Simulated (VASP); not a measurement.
## AlRu: pressure against volume scale, fitted and tested on a withheld row

System: AlRu, 1 Al and 1 Ru in the cell, space group Pm-3m. From the study “A VASP study of AlRu (PBEsol): structure first, properties next”.

Method: PBEsol; plane waves and PAW (Al, Ru_pv) (VASP 6.6.1). Settings shared by all rows: PAW datasets (Al, Ru_pv), PAW release PBE 64, 8×8×8 k-mesh, ENCUT 400 eV, ISMEAR 1, SIGMA 0.2 eV. Spin-orbit coupling is left out; it would split some degenerate bands. The k-sampling is coarse for a metal, so the Fermi level, pressures and the shape of the cell carry errors. With an odd electron count and no spin the cell is a metal by construction. No search among competing phases was made, and a listed structure need not be the one stable at ambient conditions. All values are for a static lattice at zero temperature.

Results; the value marked ? is withheld:

| volume scale | pressure (GPa) |
| --- | --- |
| 0.94 | 15.54 |
| 0.96 | 9.78 |
| 0.98 | 4.59 |
| 1 | ? |
| 1.02 | -4.23 |
| 1.04 | -7.98 |
| 1.06 | -11.35 |

Fit the rows given and predict the pressure at volume scale = 1.

**Law.** The bulk modulus is B = −dP/d ln V, and it changes with volume, so the pressure is fitted as a parabola in u = ln(V/1). In symbols, P = c0 + c1 u + c2 u², with pressure in GPa.

**Fit.** Least squares on 6 rows gives c0 = -0.058599, c1 = -221.66 and c2 = 486.12.

| volume scale | u | computed | fit | computed − fit |
| --- | --- | --- | --- | --- |
| 0.94 | -0.061875 | 15.54 | 15.518 | 0.022 |
| 0.96 | -0.040822 | 9.78 | 9.800 | -0.020 |
| 0.98 | -0.020203 | 4.59 | 4.618 | -0.028 |
| 1.02 | 0.019803 | -4.23 | -4.257 | 0.027 |
| 1.04 | 0.039221 | -7.98 | -8.004 | 0.024 |
| 1.06 | 0.058269 | -11.35 | -11.324 | -0.026 |

At V = 1, where u = 0, the slope gives B = −dP/d ln V = 222 GPa. The fit crosses zero pressure at u = -2.6e-4, V = 0.9997.

**Prediction.** At volume scale = 1, u = 0, so the law predicts -0.059 GPa. The computed value is -0.06 GPa, within one unit of its last digit of the prediction. The row lies between fitted rows, so this is an interpolation. The miss is of the size of the rounding of the printed values.

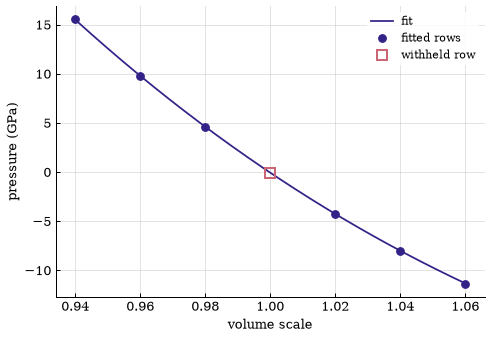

The rows, the fitted law and the withheld row.

Run times and hardware (VASP, SCF, PBEsol, AlRu, 2 atoms, k-mesh 8×8×8, cutoff 400 eV): 2 runs, 3.4 s each, on 2 MPI ranks of AMD EPYC 9R14 (Zen 4), shared host.

[Hosts, paths, dates, database ids (printed as entryN), source tags and the programs' standing remarks are cut or masked in the printed files.]

[A measured line is paired with the nearest computed mode of its activity, which favours agreement.]

[In band tables of VASP the shares of atoms and orbitals are scaled to a sum of 1 inside the atoms' spheres.]
